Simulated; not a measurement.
System: AlAs, space group F-43m.

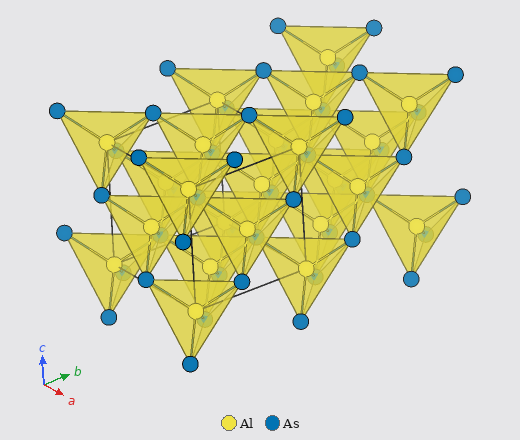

The structure (aluminium yellow, arsenic blue). 1×2×1 conventional cells are drawn. Some periodic images of atoms are drawn too.

```
Al As
1.0
     0.00000    2.83040    2.83040
     2.83040    0.00000    2.83040
     2.83040    2.83040    0.00000
Al As
1 1
Direct
  0.00000 0.00000 0.00000
  0.75000 0.75000 0.75000
```

Level of theory: DFT PBE, scalar-relativistic, plane waves, norm-conserving pseudopotentials. Settings: cutoff 1142.88 eV, 8×8×8 k-mesh, Gaussian occupations, smearing width 0.01 eV, band mesh 16×16×16, PAW set nc. The valence top is 3-fold degenerate, so holes have several branches whose masses depend on direction. Spin–orbit coupling, left out here, would split a branch off, which lowers the hole density of states and the p-type Seebeck coefficient. Semilocal functionals usually give gaps that are too small, and light masses that are too light along with them. Spin–orbit coupling is left out, which can shift and split bands of the heavier elements.

Predict the electronic bands.

The 18 valence electrons fill 9 bands exactly, which allows a gap. The path shows an indirect gap of 1.44 eV (valence top at Γ, conduction bottom at X). The least direct gap is 2.04 eV.

Electronic bands along the path, in eV, zero at the Fermi level of the run; v1 is the highest filled band, c1 the lowest empty one:

| point | v3 | v2 | v1 | c1 | c2 | c3 | c4 |
| --- | --- | --- | --- | --- | --- | --- | --- |
| Γ | -0.72 | -0.72 | -0.72 | 1.32 | 3.58 | 3.58 | 3.58 |
| X | -6.15 | -2.89 | -2.89 | 0.72 | 1.58 | 9.61 | 9.61 |
| U | -5.89 | -4.13 | -2.52 | 1.52 | 4.26 | 7.46 | 7.61 |
| jump to K | -5.89 | -4.13 | -2.52 | 1.52 | 4.26 | 7.46 | 7.61 |
| Γ | -0.72 | -0.72 | -0.72 | 1.32 | 3.58 | 3.58 | 3.58 |
| L | -6.29 | -1.54 | -1.54 | 1.42 | 3.97 | 3.97 | 7.04 |
| W | -5.80 | -3.89 | -3.54 | 3.61 | 4.92 | 4.99 | 5.35 |
| X | -6.15 | -2.89 | -2.89 | 0.72 | 1.58 | 9.61 | 9.61 |

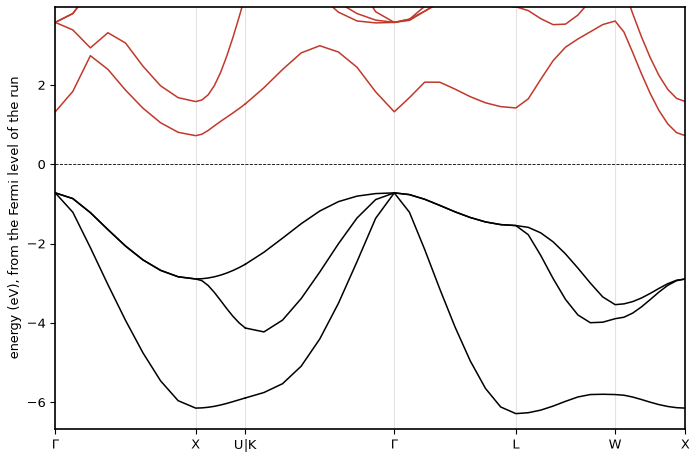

Electronic bands along the path; lines of filled and empty bands in two colours.

Wall times in the study that this comes from, which may hold more runs than are used here (PBE, AlAs, 2 atoms, cutoff 1142.9 eV), all on 4 threads of Intel Xeon at 2.50GHz (Skylake/Cascade Lake), shared host:

| run | k-mesh | dense mesh | wall time |
| --- | --- | --- | --- |
| SCF | 6×6×6 | – | 11 s |
| SCF | 8×8×8 | – | 13 s |
| SCF, dense-mesh levels and bands, from a saved state | 8×8×8 | 16×16×16 | 28 s |
| SCF and states at listed k-points, from a saved state | 8×8×8 | – | 36 s |
| DFPT phonons and electron-phonon coupling | 6×6×6 | – | 3.6 min |
| DFPT phonons and dynamical quadrupoles | 8×8×8 | – | 48 min |
| DFPT phonons and dynamical quadrupoles | 4×4×4 | – | 3.3 min |

Each time is that of one step. Some steps read the files of earlier runs, which need not all be listed here.

[Launcher and loader lines and one remark on files are left out of these logs.]

[Logs are printed without paths, hosts, clocks, repeated set-up lines and the standing remarks that a program may print on its own settings, such as how far it seeks lower states.]

[Hosts, paths, dates, database ids (printed as entryN), source tags and the programs' standing remarks are cut or masked in the printed files.]
